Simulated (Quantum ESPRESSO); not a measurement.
# Bands by layer and vacuum level of bilayer MgCl2, part 4 of 5

Wanted: the bands by layer, the work function or ionisation potential, and valence spectra of bilayer MgCl2.

Quantum ESPRESSO 7.5; DFT, PBEsol, plane waves, ultrasoft GBRV pseudopotentials, scalar-relativistic.

So far, gap on the k-mesh (eV): step 2 (the crystal that the slab is cut from) 4.77.

### 6. Projected DOS and spectra

projwfc.x splits the states by atom and shell, which the spectra need, since each shell has its own cross section.

Input file projwfc.in:

```
&projwfc
  prefix = 'pes'
  outdir = './tmp'
  filpdos = 'pes'
  ngauss = 0
  degauss = 0.00882
  DeltaE = 0.05
  Emin = -33.13
  Emax = 8.87
/
```

Run with:

```sh
> OMP_NUM_THREADS=1 mpirun -n 4 projwfc.x -in projwfc.in > projwfc.out
```

The program printed:

```text
[banner, memory and clock lines left out]
Program PROJWFC v.7.5 starts

          URL

     ./tmp/pes.save/

     IMPORTANT: XC functional enforced from input :
     Exchange-correlation= PBESOL
                           (   1   4  10   8   0   0   0)
     Any further DFT definition will be discarded
     Please, verify this is what you really want

     negative rho (up, down):  6.131E-02 0.000E+00

     Gaussian broadening (read from input): ngauss,degauss=   0    0.008820

     Calling projwave ....
     one sub-group per band group will be used

     linear algebra parallelized on   4 procs

  Problem Sizes
  natomwfc =           26
  nx       =           13
  nbnd     =           35
  nkstot   =           15
  npwx     =         2645
  nkb      =          110

     Atomic states used for projection
     (read from pseudopotential files):

     state #   1: atom   1 (Cl ), wfc  1 (l=0 m= 1)
     state #   2: atom   1 (Cl ), wfc  2 (l=1 m= 1)
     state #   3: atom   1 (Cl ), wfc  2 (l=1 m= 2)
     state #   4: atom   1 (Cl ), wfc  2 (l=1 m= 3)
     state #   5: atom   2 (Mg ), wfc  1 (l=0 m= 1)
     state #   6: atom   2 (Mg ), wfc  2 (l=1 m= 1)
     state #   7: atom   2 (Mg ), wfc  2 (l=1 m= 2)
     state #   8: atom   2 (Mg ), wfc  2 (l=1 m= 3)
     state #   9: atom   2 (Mg ), wfc  3 (l=0 m= 1)
     state #  10: atom   3 (Cl ), wfc  1 (l=0 m= 1)
     state #  11: atom   3 (Cl ), wfc  2 (l=1 m= 1)
     state #  12: atom   3 (Cl ), wfc  2 (l=1 m= 2)
     state #  13: atom   3 (Cl ), wfc  2 (l=1 m= 3)
     state #  14: atom   4 (Cl ), wfc  1 (l=0 m= 1)
     state #  15: atom   4 (Cl ), wfc  2 (l=1 m= 1)
     state #  16: atom   4 (Cl ), wfc  2 (l=1 m= 2)
     state #  17: atom   4 (Cl ), wfc  2 (l=1 m= 3)
     state #  18: atom   5 (Mg ), wfc  1 (l=0 m= 1)
     state #  19: atom   5 (Mg ), wfc  2 (l=1 m= 1)
     state #  20: atom   5 (Mg ), wfc  2 (l=1 m= 2)
     state #  21: atom   5 (Mg ), wfc  2 (l=1 m= 3)
     state #  22: atom   5 (Mg ), wfc  3 (l=0 m= 1)
     state #  23: atom   6 (Cl ), wfc  1 (l=0 m= 1)
     state #  24: atom   6 (Cl ), wfc  2 (l=1 m= 1)
     state #  25: atom   6 (Cl ), wfc  2 (l=1 m= 2)
     state #  26: atom   6 (Cl ), wfc  2 (l=1 m= 3)

 k =   0.0000000000  0.0000000000  0.0000000000
==== e(   1) =   -77.34656 eV ====
     psi = 0.499*[#   5]+0.499*[#  18]
    |psi|^2 = 1.000
==== e(   2) =   -77.34656 eV ====
     psi = 0.499*[#   5]+0.499*[#  18]
    |psi|^2 = 1.000
==== e(   3) =   -44.32817 eV ====
     psi = 0.500*[#   6]+0.500*[#  19]
    |psi|^2 = 1.000
==== e(   4) =   -44.32815 eV ====
     psi = 0.500*[#   6]+0.500*[#  19]
    |psi|^2 = 1.000
==== e(   5) =   -44.30234 eV ====
     psi = 0.499*[#   8]+0.499*[#  20]
    |psi|^2 = 1.000
==== e(   6) =   -44.30234 eV ====
     psi = 0.499*[#   8]+0.499*[#  20]
    |psi|^2 = 1.000
==== e(   7) =   -44.29980 eV ====
     psi = 0.499*[#   7]+0.499*[#  21]
    |psi|^2 = 1.000
==== e(   8) =   -44.29980 eV ====
     psi = 0.499*[#   7]+0.499*[#  21]
    |psi|^2 = 1.000
==== e(   9) =   -17.45469 eV ====
     psi = 0.317*[#  10]+0.317*[#  14]+0.093*[#   9]+0.093*[#  22]+0.088*[#   1]
          +0.088*[#  23]
    |psi|^2 = 0.999
==== e(  10) =   -17.26340 eV ====
     psi = 0.255*[#   1]+0.255*[#  23]+0.156*[#  10]+0.156*[#  14]+0.085*[#   9]
          +0.085*[#  22]+0.002*[#  11]+0.002*[#  15]
    |psi|^2 = 0.999
==== e(  11) =   -16.99658 eV ====
     psi = 0.366*[#   1]+0.366*[#  23]+0.127*[#  10]+0.127*[#  14]+0.005*[#   9]
          +0.005*[#  22]
    |psi|^2 = 0.997
==== e(  12) =   -16.85465 eV ====
     psi = 0.302*[#  10]+0.302*[#  14]+0.195*[#   1]+0.195*[#  23]+0.001*[#  11]
          +0.001*[#  15]
    |psi|^2 = 0.997
==== e(  13) =    -6.33412 eV ====
     psi = 0.338*[#  11]+0.338*[#  15]+0.118*[#   2]+0.118*[#  24]+0.027*[#   9]
          +0.027*[#  22]+0.008*[#   1]+0.008*[#  23]+0.004*[#  10]+0.004*[#  14]

    |psi|^2 = 0.992
==== e(  14) =    -6.03874 eV ====
     psi = 0.262*[#   2]+0.262*[#  24]+0.155*[#  11]+0.155*[#  15]+0.054*[#   9]
          +0.054*[#  22]+0.014*[#  10]+0.014*[#  14]+0.011*[#   1]+0.011*[#  23]

    |psi|^2 = 0.994
==== e(  15) =    -5.75449 eV ====
     psi = 0.398*[#  13]+0.398*[#  16]+0.046*[#   3]+0.046*[#  26]+0.028*[#  12]
          +0.028*[#  17]+0.018*[#   4]+0.018*[#  25]
    |psi|^2 = 0.983
==== e(  16) =    -5.75449 eV ====
     psi = 0.398*[#  13]+0.398*[#  16]+0.046*[#   3]+0.046*[#  26]+0.028*[#  12]
          +0.028*[#  17]+0.018*[#   4]+0.018*[#  25]
    |psi|^2 = 0.983
[...]
psi = 0.417*[#   3]+0.417*[#  26]+0.056*[#  13]+0.056*[#  16]+0.013*[#  12]
          +0.013*[#  17]+0.003*[#   4]+0.003*[#  25]
[...]
psi = 0.417*[#   3]+0.417*[#  26]+0.056*[#  13]+0.056*[#  16]+0.013*[#  12]
          +0.013*[#  17]+0.003*[#   4]+0.003*[#  25]
[...]
psi = 0.342*[#   2]+0.342*[#  24]+0.143*[#  11]+0.143*[#  15]+0.006*[#   9]
          +0.006*[#  22]+0.002*[#  10]+0.002*[#  14]+0.001*[#   1]+0.001*[#  23]

[...]
psi = 0.281*[#  11]+0.281*[#  15]+0.207*[#   2]+0.207*[#  24]+0.005*[#   9]
          +0.005*[#  22]+0.003*[#  10]+0.003*[#  14]
[...]
psi = 0.244*[#  12]+0.244*[#  17]+0.235*[#   4]+0.235*[#  25]+0.017*[#   3]
          +0.017*[#  26]
[...]
psi = 0.244*[#  12]+0.244*[#  17]+0.235*[#   4]+0.235*[#  25]+0.017*[#   3]
          +0.017*[#  26]
[...]
psi = 0.239*[#   4]+0.239*[#  25]+0.209*[#  12]+0.209*[#  17]+0.037*[#  13]
          +0.037*[#  16]+0.012*[#   3]+0.012*[#  26]
[...]
psi = 0.239*[#   4]+0.239*[#  25]+0.209*[#  12]+0.209*[#  17]+0.037*[#  13]
          +0.037*[#  16]+0.012*[#   3]+0.012*[#  26]
[...]
+0.035*[#  23]+0.031*[#   2]+0.031*[#  24]+0.012*[#  11]+0.012*[#  15]

[...]
+0.031*[#  23]+0.017*[#  10]+0.017*[#  14]+0.015*[#   2]+0.015*[#  24]

[...]
+0.005*[#  14]+0.005*[#  11]+0.005*[#  15]+0.003*[#   1]+0.003*[#  23]

[...]
psi = 0.001*[#   2]+0.001*[#  11]+0.001*[#  15]+0.001*[#  24]
[...]
psi = 0.002*[#   9]+0.002*[#  22]
[...]
+0.001*[#  23]
[...]
psi = 0.002*[#   9]+0.002*[#  22]
[...]
psi = 0.006*[#   9]+0.006*[#  22]
[...]
psi = 0.005*[#   9]+0.005*[#  22]
[...]
psi = 0.008*[#   9]+0.008*[#  22]+0.002*[#  11]+0.002*[#  15]
[...]
k =   0.0000000000  0.1250000000  0.0000000000
[...]
psi = 0.499*[#   5]+0.499*[#  18]
[...]
+0.001*[#   1]+0.001*[#  23]
[...]
psi = 0.489*[#  13]+0.489*[#  16]+0.002*[#   3]+0.002*[#  26]
[...]
psi = 0.489*[#   3]+0.489*[#  26]+0.002*[#  13]+0.002*[#  16]
[...]
+0.002*[#   1]+0.002*[#  23]
[...]
+0.002*[#  10]+0.002*[#  14]
[...]
psi = 0.491*[#  12]+0.491*[#  17]+0.006*[#   4]+0.006*[#  25]
[...]
+0.009*[#  15]+0.009*[#  23]+0.008*[#   2]+0.008*[#  24]
[...]
+0.010*[#  10]+0.010*[#  14]+0.005*[#  11]+0.005*[#  15]
[...]
+0.001*[#   1]+0.001*[#  23]
[...]
k =   0.1250000000  0.1250000000  0.0000000000
[...]
+0.001*[#   9]+0.001*[#  22]
[...]
+0.001*[#   3]+0.001*[#  26]
[...]
+0.003*[#  16]+0.003*[#  26]
[...]
+0.002*[#   3]+0.002*[#  26]
[...]
+0.002*[#   1]+0.002*[#  23]
[...]
k =   0.1250000000  0.2500000000  0.0000000000
[...]
+0.033*[#   2]+0.033*[#  24]
[...]
+0.008*[#  12]+0.008*[#  17]
[...]
k =   0.1250000000  0.3750000000  0.0000000000
[...]
k =   0.1250000000 -0.5000000000  0.0000000000
[...]
k =   0.2500000000  0.2500000000  0.0000000000
[...]
k =   0.2500000000  0.3750000000  0.0000000000
[...]
k =   0.2500000000 -0.5000000000  0.0000000000
[...]
+0.001*[#   5]+0.001*[#  18]
[...]
+0.001*[#  10]+0.001*[#  14]
[...]
+0.003*[#   1]+0.003*[#  23]
[...]
k =   0.3750000000  0.3750000000  0.0000000000
[...]
+0.004*[#  12]+0.004*[#  17]+0.002*[#   4]+0.002*[#  25]
[...]
+0.001*[#   4]+0.001*[#  25]+0.001*[#   9]+0.001*[#  22]
[...]
+0.001*[#   9]+0.001*[#  22]+0.001*[#  11]+0.001*[#  15]
[...]
+0.007*[#   2]+0.007*[#  24]+0.001*[#  10]+0.001*[#  14]
[...]
+0.001*[#  15]+0.001*[#  23]+0.001*[#   9]+0.001*[#  22]
[...]
+0.001*[#   1]+0.001*[#  23]
[...]
+0.001*[#   2]+0.001*[#  24]
[...]
+0.002*[#   3]+0.002*[#  26]
[...]
+0.002*[#  10]+0.002*[#  14]+0.001*[#   1]+0.001*[#  23]
[...]
+0.002*[#   1]+0.002*[#  23]
[...]
k =   0.3750000000 -0.5000000000  0.0000000000
[...]
psi = 0.499*[#   7]+0.499*[#  21]
[...]
psi = 0.499*[#   7]+0.499*[#  21]
[...]
+0.001*[#   1]+0.001*[#   5]+0.001*[#  18]+0.001*[#  23]
[...]
+0.001*[#   5]+0.001*[#  10]+0.001*[#  14]+0.001*[#  18]
[...]
+0.020*[#  15]+0.006*[#   9]+0.006*[#  22]+0.002*[#   2]+0.002*[#  24]

[...]
+0.089*[#  17]+0.010*[#   2]+0.010*[#  24]+0.001*[#  10]+0.001*[#  14]

[...]
+0.020*[#  16]+0.016*[#   2]+0.016*[#  24]+0.002*[#  10]+0.002*[#  14]

[...]
+0.018*[#  16]+0.003*[#   3]+0.003*[#  26]+0.002*[#   1]+0.002*[#  23]
          +0.001*[#   9]+0.001*[#  22]
[...]
+0.069*[#  15]+0.005*[#   2]+0.005*[#  24]
[...]
+0.003*[#  26]+0.003*[#  11]+0.003*[#  15]+0.002*[#  13]+0.002*[#  16]

[...]
+0.004*[#  16]+0.003*[#  11]+0.003*[#  15]+0.002*[#   3]+0.002*[#  26]

[...]
+0.027*[#  16]+0.002*[#  11]+0.002*[#  15]
[...]
+0.043*[#  26]+0.002*[#  10]+0.002*[#  11]+0.002*[#  14]+0.002*[#  15]
          +0.002*[#   2]+0.002*[#   5]+0.002*[#  18]+0.002*[#  24]+0.001*[#   1]
[...]
+0.005*[#  16]+0.001*[#   1]+0.001*[#  23]
[...]
+0.008*[#  26]+0.001*[#  10]+0.001*[#  14]
[...]
k =  -0.5000000000 -0.5000000000  0.0000000000
[...]
psi = 0.499*[#   6]+0.499*[#  19]
[...]
psi = 0.499*[#   6]+0.499*[#  19]
[...]
psi = 0.499*[#   8]+0.499*[#  20]
[...]
psi = 0.499*[#   8]+0.499*[#  20]
[...]
psi = 0.499*[#   7]+0.499*[#  21]
[...]
psi = 0.499*[#   7]+0.499*[#  21]
[...]
+0.107*[#  22]+0.001*[#   5]+0.001*[#  18]
[...]
+0.113*[#  22]+0.001*[#   5]+0.001*[#  18]
[...]
+0.002*[#  22]
[...]
+0.001*[#  14]
[...]
psi = 0.415*[#  11]+0.415*[#  15]+0.073*[#   2]+0.073*[#  24]+0.001*[#  10]
          +0.001*[#  14]
[...]
psi = 0.415*[#   2]+0.415*[#  24]+0.074*[#  11]+0.074*[#  15]+0.002*[#   1]
          +0.002*[#  23]
[...]
psi = 0.415*[#   2]+0.415*[#  24]+0.074*[#  11]+0.074*[#  15]+0.002*[#   1]
          +0.002*[#  23]
[...]
psi = 0.366*[#   4]+0.366*[#  25]+0.132*[#  12]+0.132*[#  17]
[...]
psi = 0.335*[#  12]+0.335*[#  17]+0.164*[#   4]+0.164*[#  25]
[...]
psi = 0.003*[#   2]+0.003*[#  24]+0.002*[#  11]+0.002*[#  15]
[...]
psi = 0.003*[#   2]+0.003*[#  24]+0.002*[#  11]+0.002*[#  15]
[...]
psi = 0.004*[#  11]+0.004*[#  15]+0.004*[#   2]+0.004*[#  24]
[...]
==== e(  28) =     3.19860 eV ====
     psi = 0.004*[#  11]+0.004*[#  15]+0.004*[#   2]+0.004*[#  24]
    |psi|^2 = 0.016
==== e(  29) =     3.84136 eV ====
     psi = 0.192*[#   9]+0.192*[#  22]+0.037*[#   3]+0.037*[#  26]+0.030*[#  13]
          +0.030*[#  16]+0.001*[#   5]+0.001*[#  18]
    |psi|^2 = 0.522
==== e(  30) =     4.41075 eV ====
     psi = 0.275*[#   9]+0.275*[#  22]+0.048*[#  13]+0.048*[#  16]+0.045*[#   3]
          +0.045*[#  26]+0.002*[#   5]+0.002*[#  18]
    |psi|^2 = 0.739
==== e(  31) =     5.11786 eV ====
     psi = 0.003*[#   4]+0.003*[#  25]+0.001*[#  12]+0.001*[#  17]
    |psi|^2 = 0.008
==== e(  32) =     5.62285 eV ====
     psi = 0.004*[#  12]+0.004*[#  17]+0.002*[#   4]+0.002*[#  25]
    |psi|^2 = 0.013
==== e(  33) =     6.34838 eV ====
     psi = 0.026*[#   9]+0.026*[#  22]+0.006*[#  13]+0.006*[#  16]+0.002*[#   3]
          +0.002*[#  26]
    |psi|^2 = 0.068
==== e(  34) =     7.02416 eV ====
     psi = 0.075*[#   9]+0.075*[#  22]+0.009*[#   3]+0.009*[#  26]+0.007*[#  13]
          +0.007*[#  16]
    |psi|^2 = 0.183
==== e(  35) =     7.30381 eV ====
     psi = 0.151*[#   9]+0.151*[#  22]+0.018*[#  13]+0.018*[#  16]+0.016*[#   3]
          +0.016*[#  26]
    |psi|^2 = 0.369

Lowdin Charges:

     Atom #   1: total charge =   7.6702, s =  1.9282,
     Atom #   1: total charge =   7.6702, p =  5.7420, pz=  1.9176, px=  1.8453, py=  1.9790,
     Atom #   2: total charge =   8.5113, s =  2.5115,
     Atom #   2: total charge =   8.5113, p =  5.9998, pz=  1.9999, px=  1.9999, py=  1.9999,
     Atom #   3: total charge =   7.6687, s =  1.9281,
     Atom #   3: total charge =   7.6687, p =  5.7406, pz=  1.9152, px=  1.9786, py=  1.8469,
     Atom #   4: total charge =   7.6687, s =  1.9281,
     Atom #   4: total charge =   7.6687, p =  5.7406, pz=  1.9152, px=  1.8469, py=  1.9786,
     Atom #   5: total charge =   8.5113, s =  2.5115,
     Atom #   5: total charge =   8.5113, p =  5.9998, pz=  1.9999, px=  1.9999, py=  1.9999,
     Atom #   6: total charge =   7.6702, s =  1.9282,
     Atom #   6: total charge =   7.6702, p =  5.7420, pz=  1.9176, px=  1.9790, py=  1.8453,
     Spilling Parameter:   0.0062
```

Wall time 1.2 s (4 MPI ranks of Arm Neoverse V2, shared host); 4.5 s of CPU time.

Numbers from this step:

- zero of energy: valence-band maximum
- gap from the DOS mesh: 5.04 eV
- share of occupied states in no projected shell: 0.009 of the occupied states in the window

The DOS has structure finer than the step of the table below, so its rows give means over 1 eV, whole bins alone (the curve runs from -14.9 to 9.46 eV). Peaks (eV: height): total -12.6: 22.2, -1.4: 15.1, -0.8: 12.6, -0.1: 17.9; Cl 3p -2.7: 4.39, -1.4: 14.7, -0.8: 12.3, -0.1: 17.8; Cl 3s -12.6: 21.7; Mg 3s -2.7: 0.943, 6.4: 1.28, 7.0: 1.70, 8.7: 1.16; Mg 3p* 7.8: 4.42, 8.2: 6.44, 8.7: 6.32, 9.1: 6.62.

* holds the states left over by the projection beside any projected weight of its own. The DOS by E, zero at the valence-band maximum; means over each step; values in states/eV/cell:

```tsv
E (eV)	total	Cl 3p	Cl 3s	Mg 3s	Mg 3p*
-14	0	0	0	3.0e-6	0
-13	7.20	0.0223	6.80	0.367	0.00268
-12	0.802	0.00218	0.791	0.00567	3.7e-4
-11	0	0	0	0	0
-10	0	0	0	0	0
-9	0	0	0	0	0
-8	0	0	0	0	0
-7	0	0	0	0	0
-6	0	0	0	0	0
-5	0	0	0	0	0
-4	0	0	0	0	0
-3	2.38	1.92	0.0331	0.400	0.0210
-2	5.43	5.05	0.0584	0.229	0.0944
-1	9.85	9.65	0.0277	0.0330	0.143
0	6.34	6.29	0.00557	0.00463	0.0416
1	0	0	0	0	0
2	0	0	0	0	0
3	0	0	0	0	0
4	0	0	0	0	0
5	0.149	0.0153	0.0220	0.103	0.00801
6	0.976	0.120	0.0886	0.571	0.196
7	3.51	0.261	0.102	1.06	2.09
8	5.25	0.186	0.0287	0.501	4.53
```

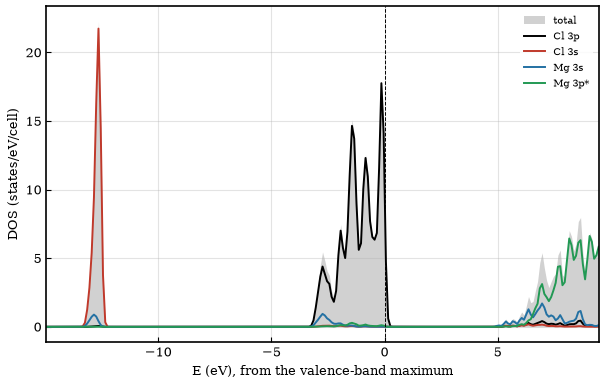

DOS, plotted against E.

This run's widths, added to any smearing of the DOS itself: Gaussian 0.3 eV, Lorentzian 0.05 eV. The intensity by binding energy, zero at the valence-band maximum; values in % of the maximum within 13 eV:

```tsv
binding energy (eV)	21.2 eV	100 eV	1486.7 eV	5414.7 eV	9251.7 eV
0	74.8	68.5	19.1	6.11	3.74
2	42.6	39.5	11.5	4.08	2.72
4	0.285	0.273	0.0833	0.0335	0.0243
6	0.0731	0.0779	0.0291	0.0164	0.0141
8	0.0348	0.0521	0.0289	0.0229	0.0218
10	0.0204	0.0794	0.0659	0.0623	0.0616
12	-	1.37	1.35	1.35	1.35
14	-	0.289	0.285	0.284	0.283
```

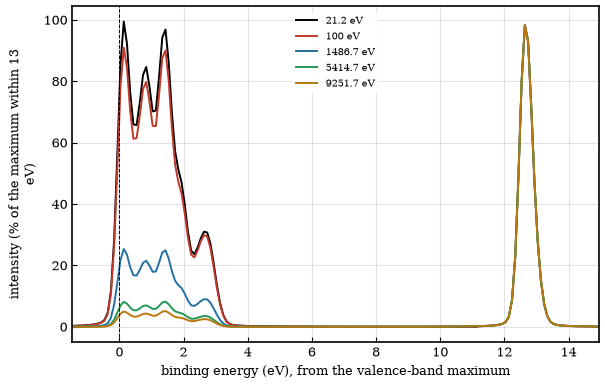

Intensity, plotted against binding energy.

Maxima picked by a test of local sharpness, so broad peaks and shoulders can be missing; peaks within 0.45 eV of a curve's cut are left out. Valence peaks, by row:

```tsv
photon energy (eV)	binding energy (eV)	height (% of the maximum within 13 eV)	main shell	its share (%)
21.2	2.663	31.31	Cl 3p	99.1
21.2	1.413	98.02	Cl 3p	99.94
21.2	0.8126	85.24	Cl 3p	99.97
21.2	0.1626	100	Cl 3p	99.99
100	12.66	100	Cl 3s	98.96
100	2.663	30.17	Cl 3p	94.7
100	1.413	91.12	Cl 3p	99.33
100	0.8126	80.41	Cl 3p	99.6
100	0.1626	91.42	Cl 3p	99.84
1487	12.66	100	Cl 3s	99.43
1487	2.663	9.102	Cl 3p	86.42
1487	1.413	25.23	Cl 3p	98.35
1487	0.8126	21.69	Cl 3p	98.96
1487	0.1626	25.5	Cl 3p	99.65
5415	12.66	100	Cl 3s	99.61
5415	1.413	8.293	Cl 3p	95.34
5415	0.8126	7.044	Cl 3p	96.98
5415	0.1626	8.19	Cl 3p	99
9252	12.66	100	Cl 3s	99.66
9252	1.413	5.194	Cl 3p	92.7
9252	0.8126	4.369	Cl 3p	95.2
9252	0.1626	5.018	Cl 3p	98.39
```

The intensity has structure finer than the step of the table below, so its rows give means over 1 eV, whole bins alone (the curve runs from -14.9 to 1.46 eV). Peaks (eV: height): Cl K-beta -1.3: 99.9; Cl K-beta, E along x -1.4: 99.5, -0.2: 95.1; Cl K-beta, E along y -1.4: 99.5, -0.2: 95.1; Cl K-beta, E along z -0.8: 141; Cl L2,3 -12.6: 98.4.

Shapes are the site's partial DOS without matrix elements, which overweights lines from ligand s bands. Intensity against emission energy less the core level's binding energy, zero at the valence-band maximum; means over each step; values in % of the unpolarised maximum:

```tsv
emission energy less the core level's binding energy (eV)	Cl K-beta	Cl K-beta, E along x	Cl K-beta, E along y	Cl K-beta, E along z	Cl L2,3	Mg L2,3
-14	0.206	0.194	0.194	0.232	0.571	0.0178
-13	0.383	0.280	0.280	0.590	40.7	42.3
-12	0.338	0.287	0.287	0.440	9.34	1.31
-11	0.327	0.323	0.323	0.336	0.283	0.00244
-10	0.397	0.399	0.399	0.393	0.103	0.00111
-9	0.505	0.511	0.511	0.493	0.0539	7.8e-4
-8	0.670	0.681	0.681	0.647	0.0332	7.2e-4
-7	0.936	0.958	0.958	0.892	0.0227	8.4e-4
-6	1.41	1.46	1.46	1.32	0.0168	0.00122
-5	2.42	2.55	2.55	2.17	0.0137	0.00235
-4	5.68	6.28	6.28	4.49	0.0141	0.0120
-3	26.0	30.8	30.8	16.5	0.228	46.2
-2	64.4	65.9	65.9	61.5	0.394	27.4
-1	97.4	85.8	85.8	121	0.190	3.88
0	67.1	70.8	70.8	59.8	0.0464	0.548
```

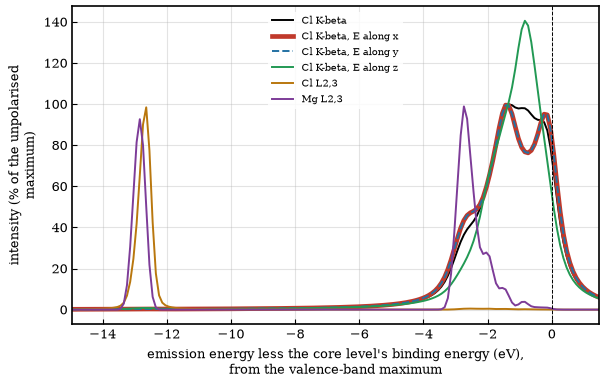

Intensity, plotted against emission energy less the core level's binding energy.

Window up to 9.5 eV. Shell moments, by row:

```tsv
element	shell	occupied states an atom	centre of occupied part (eV)	rms width of occupied part (eV)	centre up to the window's top (eV)	rms width up to the window's top (eV)
Cl	3s	1.928	-12.53	1.37	-11.9	3.684
Cl	3p	5.734	-1.141	0.8966	-0.8692	1.755
Mg	3s	0.5196	-6.19	5.002	3.355	6.652
Mg	3p*	0.1513	-1.441	1.329	8.081	1.699
```

Recipe: projected DOS times atomic cross section and asymmetry factor (linear light, 54.7° from the polarisation), occupied states only, a Lorentzian width of 0.05 eV growing by 0 eV per eV of binding energy, and a resolution of 0.3 eV. Each atom is damped by exp[−depth/(λ cos θ)], θ = 0° from the normal, λ from the universal curve. Curves are cut 10 eV under the photon energy, above any shell that the free atom's threshold puts out of reach, or at the lower edge of the window: 11.2 eV at 21.2 eV, 15 eV at 100 eV, 15 eV at 1486.7 eV, 15 eV at 5414.7 eV and 15 eV at 9251.7 eV. A star in tables and legends marks shells that hold the states left over by the projection (0.9 % of the filled ones), a stand-in for orbitals that the files don't project on. Matrix elements of the solid and inelastic losses aren't modelled, nor non-dipole terms, which matter above 3 keV.

Share of each shell in the spectrum's area (%), by photon energy:

```tsv
shell	21.2 eV	100 eV	1486.7 eV	5414.7 eV	9251.7 eV
Cl 3s	0.0	22.9	51.9	76.7	84.1
Cl 3p	99.9	76.3	47.1	22.1	14.8
```

(Part 4 of 5 ends here.)

[Logs are printed without paths, hosts, clocks, repeated set-up lines and the standing remarks that a program may print on its own settings, such as how far it seeks lower states.]

[Hosts, paths, dates, database ids (printed as entryN), source tags and the programs' standing remarks are cut or masked in the printed files.]

[Maps of the electrostatic potential energy from the unnamed code leave out the sawtooth potential of an applied field or a dipole correction, so their vacuum need not be flat; work functions include it.]
